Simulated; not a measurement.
# Ta3Si3N: what a guessed cell relaxes into, part 2 of 3

Aim: relax a trial structure of Ta3Si3N and see where it ends.

DFT PBE, scalar-relativistic, plane waves, PAW. Earlier steps stand in the parts before.

### Step 4. Coarse relaxation

input.yaml reads:

```yaml
crystal:
  lattice:
    - [4.80657577, 0.0, 0.0]
    - [0.0, 4.80657577, 0.0]
    - [0.0, 0.0, 4.80657577]
  atoms:
    - { symbol: Ta, position: [0.5, 0.0, 0.0] }
    - { symbol: Ta, position: [0.0, 0.5, 0.0] }
    - { symbol: Ta, position: [0.0, 0.0, 0.5] }
    - { symbol: Si, position: [0.5, 0.0, 0.5] }
    - { symbol: Si, position: [0.5, 0.5, 0.0] }
    - { symbol: Si, position: [0.0, 0.5, 0.5] }
    - { symbol: "N", position: [0.0, 0.0, 0.0] }
basis:
  ecutwfc: 420
kpoints:
  mp_grid: { grid: [4, 4, 4] }
hamiltonian:
  xc: pbe
scf:
  occupations: { method: gaussian, width: 0.1 }
  lower_state_search: "off"
output:
  forces: true
  stress: true
  eigenvalues: true
relax:
  adjacent_minimum: "off"
  f_tol: 0.04
  max_steps: 70
  cell: { stress_tol: 0.4 }
```

The run is started by

```
$ dft run input.yaml --threads 1 --pin off --max-ram 2048MiB --backend cpu --events-out ev --progress --plain --runs-dir out
```

The program printed:

```text
Warning: RAYON_NUM_THREADS=1 ignored (pool sized by the plan → 1); use --threads N
Engine: dft, aarch64-unknown-linux-gnu
Pseudopotentials: kind: paw
Pseudopotential: Ta, paw, valence charge 13, recommended cutoff 420 eV (normal), Ta.paw
Pseudopotential: Si, paw, valence charge 4, recommended cutoff 420 eV (normal), Si.paw
Pseudopotential: N, paw, valence charge 5, recommended cutoff 420 eV (normal), N.paw
Functional definition: PBE
  parameter kappa = 0.804
  parameter beta = 0.06672455060314922
  exchange = pbe_x(kappa = kappa, mu = beta*pi^2/3)
  correlation = pbe_c(beta = beta)
Crystal: 7 atoms, lattice volume = 111.047 Å³
Basis set: ecut = 420 eV, 2109 PW (Γ), exchange–correlation on 72×72×72 points (8 copies of the dense FFT grid, shifted against one another)
Bands: 35, of which v1, the nominal top of the filled ones, is band 28 counted from 1 (27 counted from 0)
Symmetry: 48 space group operations
Space group: Pm-3m (ITA 221), of the structure as read, at distance tolerance 4.8e-5 Å
k-points: 10 of 64
Non-local potential: Ta, projectors of the file, l = 0: 3, l = 1: 2, l = 2: 2, l = 3: 1
Non-local potential: Si, projectors of the file, l = 0: 2, l = 1: 2, l = 2: 2
Non-local potential: N, projectors of the file, l = 0: 2, l = 1: 2, l = 2: 1
PAW form: soft (Blöchl's): semilocal exchange-correlation on the pseudo side does not see the compensation charge
PAW one-centre angular grid: Ta, 590 points (default); XC on 64 Gauss nodes
PAW one-centre angular grid: Si, 110 points (default); XC on 64 Gauss nodes
PAW one-centre angular grid: N, 110 points (default); XC on 64 Gauss nodes
Initial density: superposition of atomic densities (neutral atoms: chi_scale 0, normalization atom), corrected by the library's trained network
Initial wavefunctions: pseudopotential atomic-orbital guess
Functional: x = pbe(κ = 0.804, μ = 0.2195149727645171), c = pbe(β = 0.06672455060314922)
SCF iter   1: F=—  HF=-32086.043873 eV  |F-HF|=—  |Δ(HF+E_count)|=         —  Δρ=6.86e-3  dr2=7.31e-2  ethr=1.77e-3  ⟨swp⟩=5.6  Hψ=1507  notcnv=0
preconditioner: auto → Kerker (q_TF=auto, 2.434 Å⁻¹)  [metal: Δε(μ)=0.095 eV  Ē_g=6.625 eV  σ=0.100 eV  W_gap=0.43  n_scr=26 (ndim 8)  ℏωp=19.9 eV  f_vac=0.000  D(μ)=4.28/eV (n_scr^D=32)]
SCF iter   2: F=—  HF=-32086.031106 eV  |F-HF|=—  |Δ(HF+E_count)|=   1.28e-2  Δρ=3.66e-3  dr2=1.88e-2  ethr=1.31e-4  ⟨swp⟩=1.5  Hψ=475  notcnv=0  defer=1
SCF iter   3: F=—  HF=-32086.028525 eV  |F-HF|=—  |Δ(HF+E_count)|=   2.58e-3  Δρ=1.80e-3  dr2=4.27e-3  ethr=3.36e-5  ⟨swp⟩=2.0  Hψ=483  notcnv=0  defer=1
SCF iter   4: F=—  HF=-32086.027689 eV  |F-HF|=—  |Δ(HF+E_count)|=   8.36e-4  Δρ=4.03e-4  dr2=3.03e-4  ethr=7.62e-6  ⟨swp⟩=2.0  Hψ=493  notcnv=0  defer=1
SCF iter   5: F=—  HF=-32086.027625 eV  |F-HF|=—  |Δ(HF+E_count)|=   6.37e-5  Δρ=1.18e-4  dr2=2.77e-5  ethr=5.41e-7  ⟨swp⟩=2.1  Hψ=497  notcnv=0  defer=1
SCF iter   6: F=—  HF=-32086.027559 eV  |F-HF|=—  |Δ(HF+E_count)|=   6.64e-5  Δρ=3.23e-5  dr2=2.00e-6  ethr=4.95e-8  ⟨swp⟩=2.0  Hψ=479  notcnv=0  defer=1
SCF iter   7: F=—  HF=-32086.027560 eV  |F-HF|=—  |Δ(HF+E_count)|=   1.30e-6  Δρ=8.94e-6  dr2=1.07e-7  ethr=3.57e-9  ⟨swp⟩=2.0  Hψ=485  notcnv=0  defer=1
SCF iter   8: F=-32086.027560 eV  HF=-32086.027560 eV  |F-HF|=7.47e-9  |Δ(HF+E_count)|=   2.32e-7  Δρ=2.13e-6  dr2=5.40e-9  ethr=1.79e-10  ⟨swp⟩=9.3  Hψ=1317  notcnv=0
SCF 1 converged in 8 iterations: F = -32086.027560 eV  dr2 = 5.40e-9
relax step   1: F+E_penalty+E_count = -32086.02756036 eV  Δ(F+E_penalty+E_count) = +0.000e0 eV  max|allowed force component| = 1.273e-29 eV/Å  Δτ_max = 0.0000 Å  P = +11.415 GPa  Ω = 111.047 Å³  (8 SCF iters, dr2 threshold 1.00e-7 eV, accepted)
Crystal: 7 atoms, lattice volume = 121.060 Å³
Basis set: ecut = 420 eV, 2373 PW (Γ), exchange–correlation on 72×72×72 points (8 copies of the dense FFT grid, shifted against one another)
Initial density: handed on by an earlier stage of this run
Initial wavefunctions: those handed on with the density
iter 1 solved again at ethr=1.65e-4 eV; its pass at ethr=3.10e-3 eV (dr2=9.22e-2 eV) is discarded
SCF iter   1: F=—  HF=-32086.275695 eV  |F-HF|=—  |Δ(HF+E_count)|=         —  Δρ=5.93e-3  dr2=8.74e-2  ethr=1.65e-4  ⟨swp⟩=1.0  Hψ=1738  notcnv=0
preconditioner: auto → Kerker (q_TF=auto, 2.399 Å⁻¹)  [metal: Δε(μ)=0.068 eV  Ē_g=6.210 eV  σ=0.100 eV  W_gap=0.36  n_scr=26 (ndim 8)  ℏωp=19.1 eV  f_vac=0.005  D(μ)=6.54/eV (n_scr^D=80)]
SCF iter   2: F=—  HF=-32086.260574 eV  |F-HF|=—  |Δ(HF+E_count)|=   1.51e-2  Δρ=3.62e-3  dr2=2.20e-2  ethr=1.56e-4  ⟨swp⟩=2.0  Hψ=419  notcnv=0
SCF iter   3: F=—  HF=-32086.255090 eV  |F-HF|=—  |Δ(HF+E_count)|=   5.48e-3  Δρ=1.63e-3  dr2=5.65e-3  ethr=3.93e-5  ⟨swp⟩=2.2  Hψ=502  notcnv=0
SCF iter   4: F=—  HF=-32086.254050 eV  |F-HF|=—  |Δ(HF+E_count)|=   1.04e-3  Δρ=4.45e-4  dr2=5.39e-4  ethr=1.01e-5  ⟨swp⟩=2.0  Hψ=487  notcnv=0
SCF iter   5: F=—  HF=-32086.254284 eV  |F-HF|=—  |Δ(HF+E_count)|=   2.34e-4  Δρ=1.64e-4  dr2=7.50e-5  ethr=9.62e-7  ⟨swp⟩=2.0  Hψ=489  notcnv=0
SCF iter   6: F=—  HF=-32086.254341 eV  |F-HF|=—  |Δ(HF+E_count)|=   5.71e-5  Δρ=3.89e-5  dr2=3.65e-6  ethr=1.34e-7  ⟨swp⟩=2.0  Hψ=500  notcnv=0
SCF iter   7: F=-32086.254342 eV  HF=-32086.254342 eV  |F-HF|=4.67e-9  |Δ(HF+E_count)|=   1.37e-6  Δρ=6.67e-6  dr2=3.85e-8  ethr=1.25e-9  ⟨swp⟩=7.3  Hψ=1522  notcnv=0
SCF 2 converged in 7 iterations: F = -32086.254342 eV  dr2 = 3.85e-8
relax step   2: F+E_penalty+E_count = -32086.25434216 eV  Δ(F+E_penalty+E_count) = -2.268e-1 eV  max|allowed force component| = 7.245e-30 eV/Å  Δτ_max = 0.0000 Å  P = -2.935 GPa  Ω = 121.060 Å³  energy of the carried Pulay correction = -7.223e-3 eV  (7 SCF iters, dr2 threshold 7.00e-7 eV, accepted)
Crystal: 7 atoms, lattice volume = 118.868 Å³
Basis set: ecut = 420 eV, 2325 PW (Γ), exchange–correlation on 72×72×72 points (8 copies of the dense FFT grid, shifted against one another)
iter 1 solved again at ethr=6.77e-6 eV; its pass at ethr=3.10e-3 eV (dr2=3.79e-3 eV) is discarded
SCF iter   1: F=—  HF=-32086.279093 eV  |F-HF|=—  |Δ(HF+E_count)|=         —  Δρ=1.24e-3  dr2=3.73e-3  ethr=6.77e-6  ⟨swp⟩=1.8  Hψ=1627  notcnv=0
preconditioner: auto → Kerker (q_TF=auto, 2.407 Å⁻¹)  [metal: Δε(μ)=0.074 eV  Ē_g=6.257 eV  σ=0.100 eV  W_gap=0.39  n_scr=26 (ndim 8)  ℏωp=19.3 eV  f_vac=0.001  D(μ)=6.40/eV (n_scr^D=56)]
SCF iter   2: F=—  HF=-32086.278501 eV  |F-HF|=—  |Δ(HF+E_count)|=   5.92e-4  Δρ=6.94e-4  dr2=1.21e-3  ethr=6.67e-6  ⟨swp⟩=1.0  Hψ=350  notcnv=0
SCF iter   3: F=—  HF=-32086.278165 eV  |F-HF|=—  |Δ(HF+E_count)|=   3.36e-4  Δρ=1.65e-4  dr2=6.81e-5  ethr=2.17e-6  ⟨swp⟩=2.1  Hψ=461  notcnv=0
SCF iter   4: F=—  HF=-32086.278157 eV  |F-HF|=—  |Δ(HF+E_count)|=   8.19e-6  Δρ=6.53e-5  dr2=9.57e-6  ethr=1.22e-7  ⟨swp⟩=2.0  Hψ=486  notcnv=0
SCF iter   5: F=—  HF=-32086.278161 eV  |F-HF|=—  |Δ(HF+E_count)|=   4.48e-6  Δρ=2.13e-5  dr2=1.28e-6  ethr=1.71e-8  ⟨swp⟩=2.0  Hψ=490  notcnv=0
SCF iter   6: F=-32086.278162 eV  HF=-32086.278162 eV  |F-HF|=1.66e-8  |Δ(HF+E_count)|=   7.99e-7  Δρ=5.42e-6  dr2=7.16e-8  ethr=1.25e-9  ⟨swp⟩=6.3  Hψ=1321  notcnv=0
SCF 3 converged in 6 iterations: F = -32086.278162 eV  dr2 = 7.16e-8
relax step   3: F+E_penalty+E_count = -32086.27816217 eV  Δ(F+E_penalty+E_count) = -2.382e-2 eV  max|allowed force component| = 7.190e-29 eV/Å  Δτ_max = 0.0000 Å  P = -0.283 GPa  Ω = 118.868 Å³  energy of the carried Pulay correction = -5.695e-3 eV  (6 SCF iters, dr2 threshold 7.00e-7 eV, accepted)
Initial wavefunctions: pseudopotential atomic-orbital guess (no wavefunctions were taken with the density)
iter 1 solved again at ethr=5.29e-8 eV; its pass at ethr=3.10e-3 eV (dr2=2.97e-5 eV) is discarded
SCF iter   1: F=—  HF=-32086.285587 eV  |F-HF|=—  |Δ(HF+E_count)|=         —  Δρ=4.01e-4  dr2=1.56e-5  ethr=5.29e-8  ⟨swp⟩=3.5  Hψ=2457  notcnv=0
preconditioner: auto → Kerker (q_TF=auto, 2.407 Å⁻¹)  [metal: Δε(μ)=0.089 eV  Ē_g=6.264 eV  σ=0.100 eV  W_gap=0.46  n_scr=26 (ndim 8)  ℏωp=19.3 eV  f_vac=0.001  D(μ)=6.34/eV (n_scr^D=56)]
SCF iter   2: F=—  HF=-32086.286102 eV  |F-HF|=—  |Δ(HF+E_count)|=   5.15e-4  Δρ=2.01e-4  dr2=2.55e-6  ethr=2.79e-8  ⟨swp⟩=2.0  Hψ=470  notcnv=0
SCF iter   3: F=—  HF=-32086.286283 eV  |F-HF|=—  |Δ(HF+E_count)|=   1.81e-4  Δρ=2.53e-5  dr2=9.41e-8  ethr=4.56e-9  ⟨swp⟩=2.0  Hψ=484  notcnv=0
iter 4 did not close the SCF: its close was put off for the readings that it lacked (scf_convergence_deferred on its scf_iter line)
SCF iter   4: F=-32086.286285 eV  HF=-32086.286285 eV  |F-HF|=1.62e-9  |Δ(HF+E_count)|=   2.28e-6  Δρ=1.27e-6  dr2=2.43e-9  ethr=1.68e-10  ⟨swp⟩=2.0  Hψ=484  notcnv=0
iter 5 did not close the SCF: its close was put off for the readings that it lacked (scf_convergence_deferred on its scf_iter line)
SCF iter   5: F=-32086.286285 eV  HF=-32086.286285 eV  |F-HF|=7.28e-12  |Δ(HF+E_count)|=   2.60e-9  Δρ=3.97e-7  dr2=5.02e-10  ethr=4.33e-12  ⟨swp⟩=2.1  Hψ=457  notcnv=0
SCF iter   6: F=-32086.286285 eV  HF=-32086.286285 eV  |F-HF|=0.00e0  |Δ(HF+E_count)|=  1.67e-10  Δρ=1.63e-7  dr2=6.46e-11  ethr=1.00e-12  ⟨swp⟩=2.7  Hψ=1040  notcnv=0
SCF 4 converged in 6 iterations: F = -32086.286285 eV  dr2 = 6.46e-11
relax step   4: F+E_penalty+E_count = -32086.28628495 eV  Δ(F+E_penalty+E_count) = -8.123e-3 eV  max|allowed force component| = 2.823e-29 eV/Å  Δτ_max = 0.0000 Å  P = -0.186 GPa  Ω = 118.868 Å³  stress off target by 1.86e-1 GPa  SCF on the basis re-selected at this cell (its energy is not comparable with the rows above)  (6 SCF iters)
basis re-selected at this cell: Δ(F+E_penalty+E_count) = -8.123e-3 eV, ΔP = +0.097 GPa vs the last step (what re-selecting the basis moved, of the pressure what is left beyond the Pulay correction that the steps carried, after the strain that the cell walked since its last selection, with what the two solves' SCF thresholds leave and, on support functions, any second-order correction that the steps lacked; it is no measure of the basis error at this ecutwfc). This SCF's stress stands 1.86e-1 GPa from its target on what of the cell is left free (relax.cell.stress_tol is 4.00e-1 GPa) and its largest allowed force component is 2.82e-29 eV/Å (relax.f_tol is 4.00e-2 eV/Å): within both
SCF converged after 6 iterations
Free energy (F): -32086.286285 eV
Harris-Foulkes:  -32086.286285 eV  (|F-HF|=0.00e0)
Internal energy: -32086.254556 eV  (E = F + TS)
E sigma→0 (E₀):  -32086.270421 eV
Entropy (-TS):   -0.031729 eV (-4.533 meV/atom)
Fermi energy:    12.732234 eV
--- Per-component energies (eV) ---
  E_band       = -480.029402
  E_kinetic    = 1343.848093
  E_local      = -2993.911107  (includes V_loc(G=0)·N_el)
  E_nonlocal   = 170.522123
  E_hartree    = 1095.808438
  E_xc         = -880.320851
  E_vxc        = -827.547197  (∫ρ·V_xc dr)
  E_paw        = -26854.486175  (= ΣΔE_a)
  E_vpaw       = -364.558556  (= ΣTr[D̂ρ^β])
  E_aug_tail   = 0.000584  (compensation charges beyond the density's cutoff)
  E_ewald      = -3967.715661
  E_smearing   = -0.031729  (= −TS)
  E_closure    = 0.000000  (closes the sum)
  Σ components = -32086.286285   (vs F -32086.286285, Δ=0.00e0)
--- Forces (eV/Å), atoms counted from 1 ---
  atom   1  Ta    -0.00000000     0.00000000     0.00000000
  atom   2  Ta    -0.00000000     0.00000000    -0.00000000
  atom   3  Ta     0.00000000     0.00000000    -0.00000000
  atom   4  Si    -0.00000000    -0.00000000     0.00000000
  atom   5  Si     0.00000000     0.00000000     0.00000000
  atom   6  Si     0.00000000     0.00000000    -0.00000000
  atom   7  N     -0.00000000     0.00000000     0.00000000
  max |Σ_I F_I| component: 3.80e-29 eV/Å
--- Stress (GPa, compression-positive) ---
       -0.186366       0.000000       0.000000
        0.000000      -0.186366      -0.000000
        0.000000      -0.000000      -0.186366
  P = ⅓ Tr σ = -0.1864 GPa (-1.864 kbar)
--- Band table (eV; the first three rows and the last of 10) ---
  k-point 0: bands = ["-55.6777", "-55.6668", "-55.6668", "-22.3841", "-22.3841", "-22.3841", "-22.1362", "-22.1362", "-22.1362", "-22.1309", "-22.1309", "-22.1309", "-2.2081", "2.2623", "4.5851", "4.5851", "8.5839", "8.5839", "8.5839", "10.0477", "10.0477", "10.0477", "11.1464", "11.1464", "11.1464", "12.6615", "12.6615", "12.6615", "13.0791", "13.0791", "13.2844", "13.2844", "13.2844", "13.5344", "14.8385"]
  k-point 1: bands = ["-55.6762", "-55.6682", "-55.6668", "-22.3776", "-22.3776", "-22.3735", "-22.1473", "-22.1409", "-22.1409", "-22.1392", "-22.1329", "-22.1329", "-2.0629", "2.6028", "4.2907", "5.0223", "8.1334", "8.5453", "8.5453", "9.5084", "9.5084", "9.6897", "10.2237", "10.7032", "11.8541", "11.8541", "12.3270", "12.4860", "12.4860", "12.8344", "13.2112", "13.3278", "13.3278", "14.8163", "14.9543"]
  k-point 2: bands = ["-55.6739", "-55.6704", "-55.6667", "-22.3707", "-22.3707", "-22.3612", "-22.1655", "-22.1475", "-22.1475", "-22.1422", "-22.1333", "-22.1333", "-1.9073", "3.3373", "3.5614", "5.6527", "7.9491", "8.5129", "8.5129", "8.6120", "9.1905", "9.1905", "9.1958", "10.4636", "11.9391", "12.0375", "12.0375", "12.3592", "12.5275", "12.5275", "13.2409", "13.6485", "13.6485", "14.8609", "15.3823"]
  k-point 9: bands = ["-55.6701", "-55.6701", "-55.6701", "-22.5016", "-22.2892", "-22.2892", "-22.2292", "-22.2292", "-22.2292", "-22.0768", "-22.0768", "-22.0768", "-1.3295", "5.7084", "5.7084", "5.7084", "6.0064", "6.0064", "6.0064", "7.1764", "8.8925", "8.8925", "8.8925", "9.2354", "9.2354", "9.2354", "12.7599", "12.7599", "14.8750", "14.8750", "14.8750", "15.0375", "15.0375", "15.0375", "15.1447"]
--- Relaxed structure (3 steps of the walk, 3 accepted, 1 SCFs on fresh bases) ---
  F+E_penalty+E_count = -32086.28628495 eV   max|allowed force component| = 2.823e-29 eV/Å   (the final SCF, on the basis selected at the relaxed cell)
  cell:  # Å, volume = 118.8682 Å³
    - [4.91686850807785, -1.532719247408175e-33, -2.5679065925163143e-34]
    - [-1.0191379289049122e-33, 4.91686850807785, 2.5679065925163143e-34]
    - [-3.851859888774472e-34, 2.246918268451775e-34, 4.91686850807785]
  atoms:
    - { symbol: Ta, position: [0.49999999999999994, -4.192450654292925e-38, -2.1382117680737565e-49] }
    - { symbol: Ta, position: [-1.0061881567846642e-37, 0.49999999999999994, -2.1916670622756004e-49] }
    - { symbol: Ta, position: [-7.453245605774473e-38, 7.546411176889674e-38, 0.49999999999999994] }
    - { symbol: Si, position: [0.49999999999999994, -9.40972257798022e-38, 0.49999999999999994] }
    - { symbol: Si, position: [0.49999999999999994, 0.49999999999999994, -3.9129539433559915e-38] }
    - { symbol: Si, position: [-4.844609644387067e-38, 0.49999999999999994, 0.49999999999999994] }
    - { symbol: N, position: [-1.0061881568424782e-37, -6.80108661644134e-38, 1.3043179811656626e-38] }
```

It took 10 s on 1 thread of Arm Neoverse V2, shared host; peak memory 0.37 GiB.

Relaxation path:

| step | energy from step 1 (eV/cell) | largest force component (eV/Å) | pressure (GPa) | volume (Å³) |
| --- | --- | --- | --- | --- |
| 1 | 0.0000 | 0.0000 | 11.42 | 111.05 |
| 2 | -0.2268 | 0.0000 | -2.94 | 121.06 |
| 3 | -0.2506 | 0.0000 | -0.28 | 118.87 |
| 4 | -0.2587 | 0.0000 | -0.19 | 118.87 |

Step 1 is the start. Step 4 repeats the geometry before it on a plane-wave basis chosen anew for that cell, so its energy need not be comparable with the rows above.

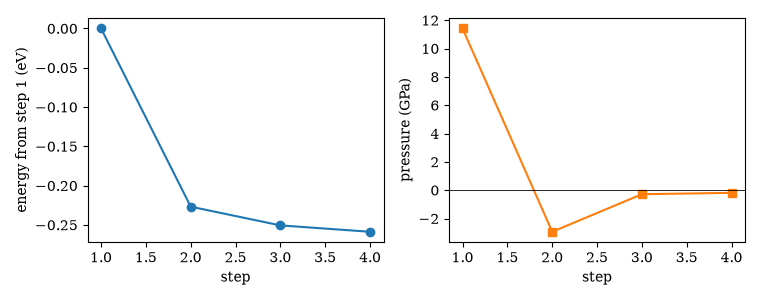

Energy and pressure along the relaxation.

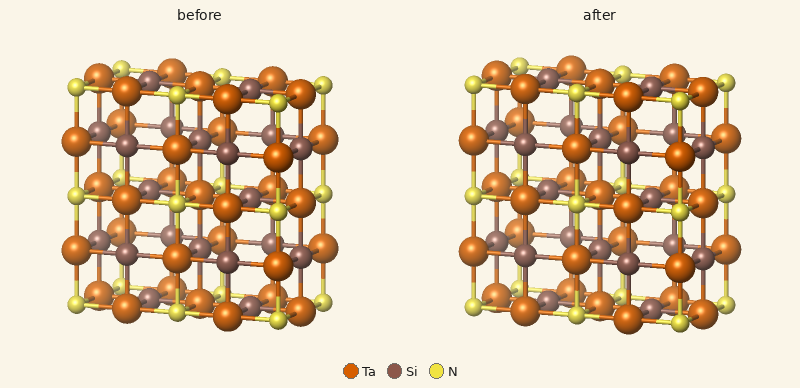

Before and after, at one scale.

|  | before | after | change |
| --- | --- | --- | --- |
| a (Å) | 4.807 | 4.917 | +2.3 % |
| b (Å) | 4.807 | 4.917 | +2.3 % |
| c (Å) | 4.807 | 4.917 | +2.3 % |
| volume (Å³/atom) | 15.86 | 16.98 | +7.0 % |
| shortest distance (Å) | 2.403 | 2.458 | +2.3 % |
| space group (0.01 Å) | Pm-3m | Pm-3m | same |

Forces and stress were held to the start's 48 operations: a distortion of lower symmetry was not tested.

### Step 5. Spin check on a coarse mesh

input.yaml reads:

```yaml
crystal:
  lattice:
    - [4.9168685081, 0.0, 0.0]
    - [0.0, 4.9168685081, 0.0]
    - [0.0, 0.0, 4.9168685081]
  atoms:
    - { symbol: Ta, position: [0.5, 0.0, 0.0], spin: 1.0 }
    - { symbol: Ta, position: [0.0, 0.5, 0.0], spin: 1.0 }
    - { symbol: Ta, position: [0.0, 0.0, 0.5], spin: 1.0 }
    - { symbol: Si, position: [0.5, 0.0, 0.5] }
    - { symbol: Si, position: [0.5, 0.5, 0.0] }
    - { symbol: Si, position: [0.0, 0.5, 0.5] }
    - { symbol: "N", position: [0.0, 0.0, 0.0] }
basis:
  ecutwfc: 420
kpoints:
  mp_grid: { grid: [4, 4, 4] }
hamiltonian:
  xc: pbe
scf:
  occupations: { method: gaussian, width: 0.1 }
  lower_state_search: "off"
output:
  forces: true
  stress: true
  eigenvalues: true
  populations: true
magnetization:
  spin_polarized: true
```

The run is started by

```
$ dft run input.yaml --threads 1 --pin off --max-ram 2048MiB --backend cpu --events-out ev --progress --plain --runs-dir out
```

The program printed, shortened:

```text
[...]
SCF converged after 16 iterations
Magnetization: -0.0000 μB (28.0000 up, 28.0000 down)
Absolute magnetization: 0.0000 μB (∫|ρ↑−ρ↓|, with the PAW one-centre terms)
Spin contamination: 0.0000 ħ² per cell (⟨S²⟩ above its minimum at these occupations)
[...]
Free energy (F): -32086.286285 eV
[...]
E sigma→0 (E₀):  -32086.270421 eV
Entropy (-TS):   -0.031729 eV (-4.533 meV/atom)
Fermi energy:    12.732235 eV
[...]
        0.000000      -0.000000      -0.186359
  P = ⅓ Tr σ = -0.1864 GPa (-1.864 kbar)
--- Band table (eV; the first three rows and the last of 20) ---
[...]
--- Löwdin populations: 7 sites ---
  site symbol       q [e]    m [muB]
     0     Ta     12.5391     0.0000
     1     Ta     12.5391     0.0000
     2     Ta     12.5391     0.0000
     3     Si      4.1031    -0.0000
     4     Si      4.1031    -0.0000
     5     Si      4.1031    -0.0000
     6      N      5.7497    -0.0000
  spilling = 0.005780 (of n_electrons = 56.000000)
```

Run time: 9.1 s. Hardware: 1 thread of Arm Neoverse V2, shared host; peak memory 0.4 GiB.

Per atom:

| atom | Löwdin electrons |
| --- | --- |
| Ta1 | 12.54 |
| Ta2 | 12.54 |
| Ta3 | 12.54 |
| Si4 | 4.10 |
| Si5 | 4.10 |
| Si6 | 4.10 |
| N7 | 5.75 |

The Löwdin counts miss 0.32 of the 56 electrons, which the atomic orbitals do not span, so they are no charges.

The same cell is solved with trial moments on Ta. The largest site moment that stays is 0.00 μB and the cell's total 0.00 μB. The workflow keeps spin only above 0.25 μB on a site, so the next run goes without spin.

(Continued in part 3 of 3.)
